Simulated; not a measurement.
# BN: under pressure

The task, for BN: put it under pressure.

Program: an electronic-structure code. Level of theory: DFT PBE+D3(BJ), scalar-relativistic, plane waves, PAW. These are calculated values, not measurements.

2 further runs of the same task are left out: 2 set aside as unsound or not needed.

### Step 1. The system as given

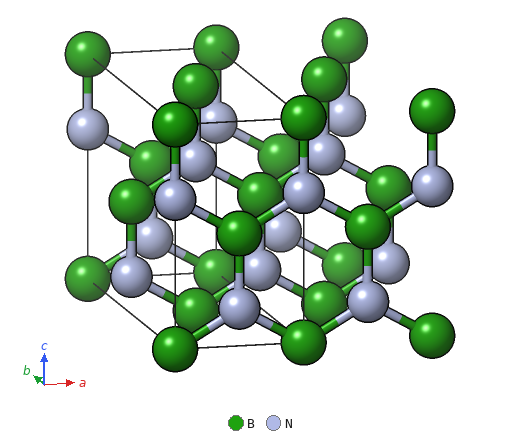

Start, viewed slightly off an axis; boron green, nitrogen light blue. 2×1×1 cells are drawn. Atoms on the faces are drawn again on the opposite ones. The cell drawn here is the conventional one.

As a file:

```cif
data_structure
_symmetry_space_group_name_H-M 'Fmm2'
_symmetry_Int_Tables_number 42
_cell_length_a 2.5077
_cell_length_b 6.6730
_cell_length_c 4.3376
_cell_angle_alpha 90.000
_cell_angle_beta 90.000
_cell_angle_gamma 90.000
_cell_volume 72.58
loop_
_atom_site_label
_atom_site_type_symbol
_atom_site_symmetry_multiplicity
_atom_site_Wyckoff_symbol
_atom_site_fract_x
_atom_site_fract_y
_atom_site_fract_z
_atom_site_occupancy
B1 B 4 a 0.50000 0.00000 0.50011 1
N1 N 4 a 0.50000 0.00000 0.16659 1
```

It goes back to an entry of the Materials Project, which need not be the stable form.

This cell was relaxed beforehand with the same method: volume 9.07 Å³/atom, gap on the mesh 3.66 eV.

### Step 2. The cell under 6 GPa

At a set pressure the run lowers the enthalpy E + PV, so the energy alone may rise along the way.

Input file input.yaml:

```yaml
crystal:
  lattice:
    - [0.0, 3.3364789381, 2.1688078532]
    - [1.2538423048, 0.0, 2.1688078532]
    - [1.2538423048, 3.3364789381, 0.0]
  atoms:
    - { symbol: B, position: [0.0001075953, 0.0001075953, 0.9998924047] }
    - { symbol: "N", position: [0.6665923947, 0.6665923947, 0.3334076053] }
basis:
  ecutwfc: 420
kpoints:
  mp_grid: { grid: [12, 12, 12] }
hamiltonian:
  xc: pbe
  dispersion: d3bj
scf:
  occupations: { method: fixed }
output:
  forces: true
  stress: true
  eigenvalues: true
relax:
  adjacent_minimum: "off"
  f_tol: 0.001
  max_steps: 60
  cell: { stress_tol: 0.02, p_target: 6.0 }
```

Standard output:

```text
Warning: RAYON_NUM_THREADS=1 ignored (pool sized by the plan → 1); use --threads N
Engine: dft, x86_64-unknown-linux-gnu
Pseudopotentials: kind: paw
Pseudopotential: B, paw, valence charge 3, recommended cutoff 420 eV (normal), B.paw
Pseudopotential: N, paw, valence charge 5, recommended cutoff 420 eV (normal), N.paw
Functional definition: PBE
  parameter kappa = 0.804
  parameter beta = 0.06672455060314922
  exchange = pbe_x(kappa = kappa, mu = beta*pi^2/3)
  correlation = pbe_c(beta = beta)
Crystal: 2 atoms, lattice volume = 18.146 Å³
Basis set: ecut = 420 eV, 353 PW (Γ), exchange–correlation on 54×36×48 points (8 copies of the dense FFT grid, shifted against one another)
Bands: 8, of which v1, the nominal top of the filled ones, is band 4 counted from 1 (3 counted from 0)
Symmetry: 4 space group operations
Space group: Fmm2 (ITA 42), of the structure as read, at distance tolerance 2.6e-5 Å
k-points: 280 of 1728 (time reversal used)
Non-local potential: B, projectors of the file, l = 0: 2, l = 1: 2, l = 2: 1
Non-local potential: N, projectors of the file, l = 0: 2, l = 1: 2, l = 2: 1
PAW form: soft (Blöchl's): semilocal exchange-correlation on the pseudo side does not see the compensation charge
PAW one-centre angular grid: B, 110 points (default); XC on 64 Gauss nodes
PAW one-centre angular grid: N, 110 points (default); XC on 64 Gauss nodes
Initial density: superposition of atomic densities (neutral atoms: chi_scale 0, normalization atom), corrected by the library's trained network
Initial wavefunctions: pseudopotential atomic-orbital guess
Functional: x = pbe(κ = 0.804, μ = 0.2195149727645171), c = pbe(β = 0.06672455060314922)
SCF iter   1: F=—  HF=-542.681800 eV  |F-HF|=—  |Δ(HF+E_count)|=         —  Δρ=1.60e-3  dr2=1.69e-4  ethr=1.77e-3  ⟨swp⟩=4.0  Hψ=12749  notcnv=0  defer=459
preconditioner: auto → none  [insulator: Δε(μ)=3.646 eV  Ē_g=18.576 eV  n_scr=2 (ndim 8)  ℏωp=24.7 eV  f_vac=0.006  ε∞_Penn≈2.8]
SCF iter   2: F=—  HF=-542.682730 eV  |F-HF|=—  |Δ(HF+E_count)|=   9.29e-4  Δρ=8.33e-4  dr2=2.90e-5  ethr=2.12e-6  ⟨swp⟩=2.0  Hψ=6161  notcnv=0  defer=559
SCF iter   3: F=—  HF=-542.682888 eV  |F-HF|=—  |Δ(HF+E_count)|=   1.59e-4  Δρ=4.26e-4  dr2=6.41e-6  ethr=3.62e-7  ⟨swp⟩=2.0  Hψ=3578  notcnv=0  defer=487
SCF iter   4: F=—  HF=-542.682950 eV  |F-HF|=—  |Δ(HF+E_count)|=   6.15e-5  Δρ=4.69e-5  dr2=1.58e-7  ethr=8.02e-8  ⟨swp⟩=2.0  Hψ=3897  notcnv=0  defer=560
iter 5 did not close the SCF: its close was put off for the readings that it lacked (scf_convergence_deferred on its scf_iter line)
SCF iter   5: F=-542.682950 eV  HF=-542.682950 eV  |F-HF|=2.43e-8  |Δ(HF+E_count)|=   2.81e-8  Δρ=1.87e-5  dr2=2.36e-8  ethr=1.98e-9  ⟨swp⟩=1.2  Hψ=2390  notcnv=0  defer=560
SCF iter   6: F=-542.682950 eV  HF=-542.682950 eV  |F-HF|=4.58e-10  |Δ(HF+E_count)|=   2.88e-8  Δρ=2.13e-6  dr2=3.91e-10  ethr=2.94e-10  ⟨swp⟩=5.0  Hψ=12309  notcnv=0
SCF 1 converged in 6 iterations: F = -542.682950 eV  dr2 = 3.91e-10
relax step   1: F+E_penalty+E_count = -542.68295003 eV  Δ(F+E_penalty+E_count) = +0.000e0 eV  max|allowed force component| = 6.624e-5 eV/Å  Δτ_max = 0.0000 Å  P = -0.003 GPa  Ω = 18.146 Å³  (6 SCF iters, dr2 threshold 1.00e-7 eV, accepted)
Crystal: 2 atoms, lattice volume = 17.145 Å³
Basis set: ecut = 420 eV, 333 PW (Γ), exchange–correlation on 54×36×48 points (8 copies of the dense FFT grid, shifted against one another)
Initial density: handed on by an earlier stage of this run
Initial wavefunctions: those handed on with the density
iter 1 solved again at ethr=1.68e-4 eV; its pass at ethr=3.10e-3 eV (dr2=1.34e-2 eV) is discarded
SCF iter   1: F=—  HF=-542.682824 eV  |F-HF|=—  |Δ(HF+E_count)|=         —  Δρ=7.83e-3  dr2=1.42e-2  ethr=1.68e-4  ⟨swp⟩=1.0  Hψ=18592  notcnv=0  defer=119
preconditioner: auto → none  [insulator: Δε(μ)=3.416 eV  Ē_g=18.894 eV  n_scr=2 (ndim 8)  ℏωp=25.4 eV  f_vac=0.000  ε∞_Penn≈2.8]
SCF iter   2: F=—  HF=-542.679529 eV  |F-HF|=—  |Δ(HF+E_count)|=   3.29e-3  Δρ=3.78e-3  dr2=1.69e-3  ethr=1.68e-4  ⟨swp⟩=2.7  Hψ=3791  notcnv=0  defer=559
SCF iter   3: F=—  HF=-542.679421 eV  |F-HF|=—  |Δ(HF+E_count)|=   1.08e-4  Δρ=1.24e-3  dr2=2.64e-4  ethr=2.11e-5  ⟨swp⟩=2.6  Hψ=3813  notcnv=0  defer=559
SCF iter   4: F=—  HF=-542.679488 eV  |F-HF|=—  |Δ(HF+E_count)|=   6.69e-5  Δρ=3.26e-4  dr2=7.87e-6  ethr=3.30e-6  ⟨swp⟩=2.7  Hψ=3834  notcnv=0  defer=560
SCF iter   5: F=—  HF=-542.679497 eV  |F-HF|=—  |Δ(HF+E_count)|=   9.36e-6  Δρ=1.38e-5  dr2=1.88e-8  ethr=2.50e-9  ⟨swp⟩=5.1  Hψ=15189  notcnv=0
SCF iter   6: F=-542.679497 eV  HF=-542.679497 eV  |F-HF|=5.81e-10  |Δ(HF+E_count)|=   1.21e-8  Δρ=1.98e-6  dr2=2.99e-10  ethr=2.36e-10  ⟨swp⟩=2.0  Hψ=7812  notcnv=0
SCF 2 converged in 6 iterations: F = -542.679497 eV  dr2 = 2.99e-10
relax step   2: F+E_penalty+E_count = -542.67949737 eV  Δ(F+E_penalty+E_count) = +3.453e-3 eV  max|allowed force component| = 7.700e-3 eV/Å  Δτ_max = 0.0000 Å  P = +3.365 GPa  Ω = 17.145 Å³  energy of the carried Pulay correction = +4.093e-3 eV  (6 SCF iters, dr2 threshold 2.00e-7 eV, accepted)
Crystal: 2 atoms, lattice volume = 16.205 Å³
Basis set: ecut = 420 eV, 305 PW (Γ), exchange–correlation on 54×36×48 points (8 copies of the dense FFT grid, shifted against one another)
iter 1 solved again at ethr=1.41e-4 eV; its pass at ethr=3.10e-3 eV (dr2=1.13e-2 eV) is discarded
SCF iter   1: F=—  HF=-542.661538 eV  |F-HF|=—  |Δ(HF+E_count)|=         —  Δρ=7.66e-3  dr2=1.21e-2  ethr=1.41e-4  ⟨swp⟩=1.0  Hψ=18671  notcnv=0  defer=205
preconditioner: auto → none  [insulator: Δε(μ)=3.018 eV  Ē_g=19.135 eV  n_scr=2 (ndim 8)  ℏωp=26.1 eV  f_vac=0.000  ε∞_Penn≈2.9]
SCF iter   2: F=—  HF=-542.659170 eV  |F-HF|=—  |Δ(HF+E_count)|=   2.37e-3  Δρ=3.71e-3  dr2=1.48e-3  ethr=1.41e-4  ⟨swp⟩=2.7  Hψ=3794  notcnv=0  defer=559
SCF iter   3: F=—  HF=-542.659175 eV  |F-HF|=—  |Δ(HF+E_count)|=   4.66e-6  Δρ=1.30e-3  dr2=2.45e-4  ethr=1.85e-5  ⟨swp⟩=2.7  Hψ=3824  notcnv=0  defer=559
SCF iter   4: F=—  HF=-542.659256 eV  |F-HF|=—  |Δ(HF+E_count)|=   8.11e-5  Δρ=3.11e-4  dr2=6.51e-6  ethr=3.07e-6  ⟨swp⟩=2.7  Hψ=3840  notcnv=0  defer=560
SCF iter   5: F=—  HF=-542.659264 eV  |F-HF|=—  |Δ(HF+E_count)|=   8.24e-6  Δρ=1.45e-5  dr2=1.82e-8  ethr=2.50e-9  ⟨swp⟩=5.1  Hψ=14907  notcnv=0
SCF iter   6: F=-542.659264 eV  HF=-542.659264 eV  |F-HF|=3.73e-10  |Δ(HF+E_count)|=   1.24e-8  Δρ=2.05e-6  dr2=3.33e-10  ethr=2.27e-10  ⟨swp⟩=2.0  Hψ=7622  notcnv=0
SCF 3 converged in 6 iterations: F = -542.659264 eV  dr2 = 3.33e-10
relax step   3: F+E_penalty+E_count = -542.65926439 eV  Δ(F+E_penalty+E_count) = +2.023e-2 eV  max|allowed force component| = 1.526e-2 eV/Å  Δτ_max = 0.0002 Å  P = +6.179 GPa  Ω = 16.205 Å³  energy of the carried Pulay correction = +8.146e-3 eV  (6 SCF iters, dr2 threshold 2.00e-7 eV, accepted)
[... from here on, the SCF cycles and remarks between the steps are left out ...]
relax step   4: F+E_penalty+E_count = -542.65989261 eV  Δ(F+E_penalty+E_count) = -6.282e-4 eV  max|allowed force component| = 3.790e-2 eV/Å  Δτ_max = 0.0008 Å  P = +5.991 GPa  Ω = 16.224 Å³  energy of the carried Pulay correction = +8.066e-3 eV  (4 SCF iters, dr2 threshold 2.00e-7 eV, accepted)
relax step   5: F+E_penalty+E_count = -542.65993533 eV  Δ(F+E_penalty+E_count) = -4.272e-5 eV  max|allowed force component| = 2.229e-3 eV/Å  Δτ_max = 0.0005 Å  P = +5.989 GPa  Ω = 16.225 Å³  energy of the carried Pulay correction = +8.063e-3 eV  (3 SCF iters, dr2 threshold 8.98e-8 eV, accepted)
relax step   6: F+E_penalty+E_count = -542.65990756 eV  Δ(F+E_penalty+E_count) = +2.777e-5 eV  max|allowed force component| = 2.734e-4 eV/Å  Δτ_max = 0.0000 Å  P = +6.002 GPa  Ω = 16.224 Å³  energy of the carried Pulay correction = +8.067e-3 eV  (3 SCF iters, dr2 threshold 3.29e-9 eV, accepted)
relax step   7: F+E_penalty+E_count = -542.65628731 eV  Δ(F+E_penalty+E_count) = +3.620e-3 eV  max|allowed force component| = 6.078e-4 eV/Å  Δτ_max = 0.0000 Å  P = +5.599 GPa  Ω = 16.224 Å³  stress off target by 6.14e-1 GPa  SCF on the basis re-selected at this cell (its energy is not comparable with the rows above)  (6 SCF iters)
relax step   8: F+E_penalty+E_count = -542.65260198 eV  Δ(F+E_penalty+E_count) = +3.685e-3 eV  max|allowed force component| = 4.138e-4 eV/Å  Δτ_max = 0.0000 Å  P = +5.979 GPa  Ω = 16.106 Å³  energy of the carried Pulay correction = +5.240e-4 eV  (4 SCF iters, dr2 threshold 2.00e-7 eV, accepted)
relax step   9: F+E_penalty+E_count = -542.65285599 eV  Δ(F+E_penalty+E_count) = -2.540e-4 eV  max|allowed force component| = 6.782e-6 eV/Å  Δτ_max = 0.0000 Å  P = +5.999 GPa  Ω = 16.114 Å³  energy of the carried Pulay correction = +4.888e-4 eV  (3 SCF iters, dr2 threshold 1.08e-8 eV, accepted)
relax step  10: F+E_penalty+E_count = -542.65235712 eV  Δ(F+E_penalty+E_count) = +4.989e-4 eV  max|allowed force component| = 3.667e-5 eV/Å  Δτ_max = 0.0000 Å  P = +5.966 GPa  Ω = 16.114 Å³  stress off target by 7.03e-2 GPa  SCF on the basis re-selected at this cell (its energy is not comparable with the rows above)  (5 SCF iters)
relax step  11: F+E_penalty+E_count = -542.65199510 eV  Δ(F+E_penalty+E_count) = +3.620e-4 eV  max|allowed force component| = 1.179e-4 eV/Å  Δτ_max = 0.0000 Å  P = +5.997 GPa  Ω = 16.103 Å³  energy of the carried Pulay correction = +5.037e-5 eV  (4 SCF iters, dr2 threshold 1.24e-8 eV, accepted)
iter 1 solved again at ethr=4.84e-8 eV; its pass at ethr=3.10e-3 eV (dr2=3.87e-6 eV) is discarded
SCF iter   1: F=—  HF=-542.651937 eV  |F-HF|=—  |Δ(HF+E_count)|=         —  Δρ=7.65e-6  dr2=2.05e-9  ethr=4.84e-8  ⟨swp⟩=3.4  Hψ=19137  notcnv=0  defer=504
preconditioner: auto → none  [insulator: Δε(μ)=2.916 eV  Ē_g=19.123 eV  n_scr=2 (ndim 8)  ℏωp=26.2 eV  f_vac=0.000  ε∞_Penn≈2.9]
SCF iter   2: F=—  HF=-542.651940 eV  |F-HF|=—  |Δ(HF+E_count)|=   2.91e-6  Δρ=3.59e-6  dr2=5.03e-10  ethr=2.57e-11  ⟨swp⟩=2.5  Hψ=3352  notcnv=0  defer=456
SCF iter   3: F=—  HF=-542.651940 eV  |F-HF|=—  |Δ(HF+E_count)|=   1.70e-9  Δρ=1.32e-6  dr2=1.49e-10  ethr=6.28e-12  ⟨swp⟩=2.2  Hψ=3258  notcnv=0  defer=456
SCF iter   4: F=-542.651940 eV  HF=-542.651940 eV  |F-HF|=3.75e-12  |Δ(HF+E_count)|=  4.70e-11  Δρ=1.49e-7  dr2=1.20e-12  ethr=1.00e-12  ⟨swp⟩=5.7  Hψ=13677  notcnv=0
SCF 12 converged in 4 iterations: F = -542.651940 eV  dr2 = 1.20e-12
relax step  12: F+E_penalty+E_count = -542.65194020 eV  Δ(F+E_penalty+E_count) = +5.490e-5 eV  max|allowed force component| = 1.219e-4 eV/Å  Δτ_max = 0.0000 Å  P = +5.995 GPa  Ω = 16.103 Å³  stress off target by 1.13e-2 GPa  SCF on the basis re-selected at this cell (its energy is not comparable with the rows above)  (4 SCF iters)
basis re-selected at this cell: Δ(F+E_penalty+E_count) = +5.490e-5 eV, ΔP = -0.002 GPa vs the last step (what re-selecting the basis moved, of the pressure what is left beyond the Pulay correction that the steps carried, after the strain that the cell walked since its last selection, with what the two solves' SCF thresholds leave and, on support functions, any second-order correction that the steps lacked; it is no measure of the basis error at this ecutwfc). This SCF's stress stands 1.13e-2 GPa from its target on what of the cell is left free (relax.cell.stress_tol is 2.00e-2 GPa) and its largest allowed force component is 1.22e-4 eV/Å (relax.f_tol is 1.00e-3 eV/Å): within both
SCF converged after 4 iterations
Free energy (F): -542.651940 eV
Harris-Foulkes:  -542.651940 eV  (|F-HF|=3.75e-12)
Internal energy: -542.651940 eV  (E = F + TS)
E sigma→0 (E₀):  -542.651940 eV
Fermi energy:    6.420136 eV
--- Per-component energies (eV) ---
  E_band       = -9.303282
  E_kinetic    = 184.512420
  E_local      = -298.549326  (includes V_loc(G=0)·N_el)
  E_nonlocal   = 58.017260
  E_hartree    = 92.262328
  E_xc         = -92.537790
  E_vxc        = -114.854050  (∫ρ·V_xc dr)
  E_paw        = -206.918552  (= ΣΔE_a)
  E_vpaw       = -22.954333  (= ΣTr[D̂ρ^β])
  E_aug_tail   = 0.000100  (compensation charges beyond the density's cutoff)
  E_ewald      = -279.115825
  E_disp       = -0.322556  (pairwise vdW)
  E_smearing   = -0.000000  (= −TS)
  E_closure    = 0.000000  (closes the sum)
  Σ components = -542.651940   (vs F -542.651940, Δ=0.00e0)
--- Forces (eV/Å), atoms counted from 1 ---
  atom   1  B      0.00000000     0.00000000    -0.00012187
  atom   2  N      0.00000000     0.00000000     0.00012187
  max |Σ_I F_I| component: 1.37e-9 eV/Å
--- Stress (GPa, compression-positive) ---
        6.000026       0.000000       0.000000
        0.000000       5.988668       0.000000
        0.000000       0.000000       5.995937
  P = ⅓ Tr σ = 5.9949 GPa (59.949 kbar)
--- Band table (eV; the first three rows and the last of 280) ---
  k-point 0: bands = ["-12.0508", "2.5482", "4.7133", "4.7266", "12.0312", "17.6827", "17.9029", "19.4714"]
  k-point 1: bands = ["-11.9026", "2.6296", "4.1605", "4.4543", "12.3916", "17.7572", "18.3523", "18.9087"]
  k-point 2: bands = ["-11.4665", "2.6645", "2.9727", "3.8163", "13.2798", "17.4499", "17.6767", "19.9665"]
  k-point 279: bands = ["-8.7692", "-3.2193", "1.8948", "6.2113", "12.8491", "15.7542", "19.0215", "21.2246"]
--- Relaxed structure (9 steps of the walk, 9 accepted, 3 SCFs on fresh bases) ---
  F+E_penalty+E_count = -542.65194020 eV   max|allowed force component| = 1.219e-4 eV/Å   (the final SCF, on the basis selected at the relaxed cell)
  cell:  # Å, volume = 16.1026 Å³
    - [0.0, 2.9923616692002577, 2.154922767141151]
    - [1.2485892189912724, 0.0, 2.154922767141151]
    - [1.2485892189912724, 2.9923616692002577, 0.0]
  atoms:
    - { symbol: B, position: [0.0002457169403494913, 0.00024571694034982436, 0.9997542830596503] }
    - { symbol: N, position: [0.6664542730596503, 0.6664542730596505, 0.33354572694034956] }
```

Run time: 44 s. Hardware: 1 thread of an x86-64 CPU, shared host; peak memory 0.41 GiB.

Step by step:

| step | energy from step 1 (eV/cell) | largest force component (eV/Å) | pressure (GPa) | volume (Å³) |
| --- | --- | --- | --- | --- |
| 1 | 0.0000 | 0.0001 | 0.00 | 18.15 |
| 2 | 0.0035 | 0.0077 | 3.37 | 17.14 |
| 3 | 0.0237 | 0.0153 | 6.18 | 16.21 |
| 4 | 0.0231 | 0.0379 | 5.99 | 16.22 |
| 5 | 0.0230 | 0.0022 | 5.99 | 16.22 |
| 6 | 0.0230 | 0.0003 | 6.00 | 16.22 |
| 7 | 0.0267 | 0.0006 | 5.60 | 16.22 |
| 8 | 0.0303 | 0.0004 | 5.98 | 16.11 |
| 9 | 0.0301 | 0.0000 | 6.00 | 16.11 |
| 10 | 0.0306 | 0.0000 | 5.97 | 16.11 |
| 11 | 0.0310 | 0.0001 | 6.00 | 16.10 |
| 12 | 0.0310 | 0.0001 | 5.99 | 16.10 |

Step 1 is the start. Steps 7, 10, 12 each repeat the geometry before them on a plane-wave basis chosen anew, so the energy can jump there without any move.

Lengths and angles in the start's conventional setting:

«Before» is this run's own start.

|  | before | after | change |
| --- | --- | --- | --- |
| a (Å) | 2.508 | 2.497 | -0.4 % |
| b (Å) | 6.673 | 5.985 | -10.3 % |
| c (Å) | 4.338 | 4.310 | -0.6 % |
| volume (Å³/atom) | 9.07 | 8.05 | -11.3 % |
| shortest distance (Å) | 1.447 | 1.439 | -0.6 % |
| space group (0.01 Å) | Fmm2 | Fmm2 | same |

The run keeps the 4 symmetry operations of the start, so it could not have lowered the symmetry.

(Part 1 of 2 ends here.)
